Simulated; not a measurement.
# GaN: one crystal, several gaps

GaN (space group P6₃mc, No. 186), with a = 3.180 Å and c = 5.166 Å. Every run used the same cell, in Quantum ESPRESSO.

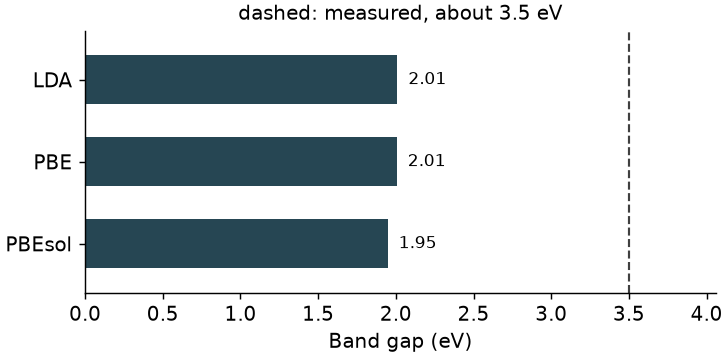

PBEsol gives the smallest gap, 1.95 eV, and LDA the largest, 2.01 eV. Beside the measured gap of about 3.5 eV, PBEsol lies 44 % too low and LDA 43 % too low. All place the band edges at Γ, so the gap is direct.

Unless a measurement is named, the values are calculated.

Wall times in the study that this comes from, which may hold more runs than are used here (GaN, 4 atoms), on shared hosts:

| program | run | level | k-mesh | cutoff | dense mesh | hardware | runs | wall time |
| --- | --- | --- | --- | --- | --- | --- | --- | --- |
| Quantum ESPRESSO's pw.x | SCF | PBEsol | 6×6×4 to 12×12×6 | 45 Ry to 84 Ry | – | 8 MPI ranks of Arm Neoverse V2 | 5 | 4.6 to 20 s each |
| Quantum ESPRESSO's pw.x | states at fixed density | PBEsol | 18×18×10 to 24×24×12 | 45 Ry to 84 Ry | 18×18×10 to 24×24×12 | 8 MPI ranks of Arm Neoverse V2 | 4 | 11 to 41 s each |
| Quantum ESPRESSO's pw.x | bands at fixed density | PBEsol | – | 45 Ry to 84 Ry | – | 8 MPI ranks of Arm Neoverse V2 | 4 | 5.6 to 11 s each |
| BoltzTraP2 | BoltzTraP2 interpolation and integration | PBEsol | – | – | 18×18×10 to 24×24×12 | 8 threads of Arm Neoverse V2 | 4 | 4.1 to 6.8 s each |
| Quantum ESPRESSO's pw.x | SCF | PBEsol, spin-orbit | 12×12×6 | 84 Ry | – | 8 MPI ranks of Arm Neoverse V2 | 1 | 66 s |
| Quantum ESPRESSO's pw.x | states at fixed density | PBEsol, spin-orbit | 18×18×8 | 84 Ry | 18×18×8 | 8 MPI ranks of Arm Neoverse V2 | 1 | 93 s |
| Quantum ESPRESSO's pw.x | bands at fixed density | PBEsol, spin-orbit | – | 84 Ry | – | 8 MPI ranks of Arm Neoverse V2 | 1 | 57 s |
| Quantum ESPRESSO's pw.x | cell relaxation | PBEsol | 12×12×6 | 84 Ry | – | 8 MPI ranks of Arm Neoverse V2 | 1 | 76 s |

Each time is that of one step. Some steps read the files of earlier runs, which need not all be listed here.

[This study's Quantum ESPRESSO runs used version 7.5.]
